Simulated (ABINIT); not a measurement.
# Electron bands of BeSe

BeSe (space group F4̄3m, No. 216), a = 5.070 Å. These bands were taken from a PBE calculation by ABINIT (a plane-wave cutoff of 1061 eV). Dots are the computed points. Zero is the top of the valence band.

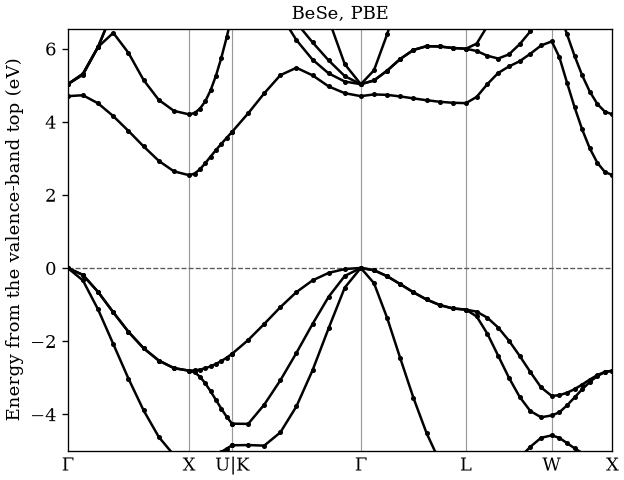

On the lines shown, the highest filled state is at Γ, the lowest empty one at X. That makes an indirect gap of 2.54 eV. Vertical transitions start at 4.70 eV, at Γ. Gaps from PBE tend to fall short of measured ones, often by a third or more. Spin–orbit coupling isn't included.

Wall times in the study that this comes from, which may hold more runs than are used here (ABINIT, PBE, BeSe, 2 atoms, cutoff 39 Ha), all on 1 thread of Arm Neoverse V1, shared host:

| run | k-mesh | wall time |
| --- | --- | --- |
| SCF | 8×8×8 | 34 s |
| bands | – | 29 s |

Each time is that of one step. Some steps read the files of earlier runs, which need not all be listed here.
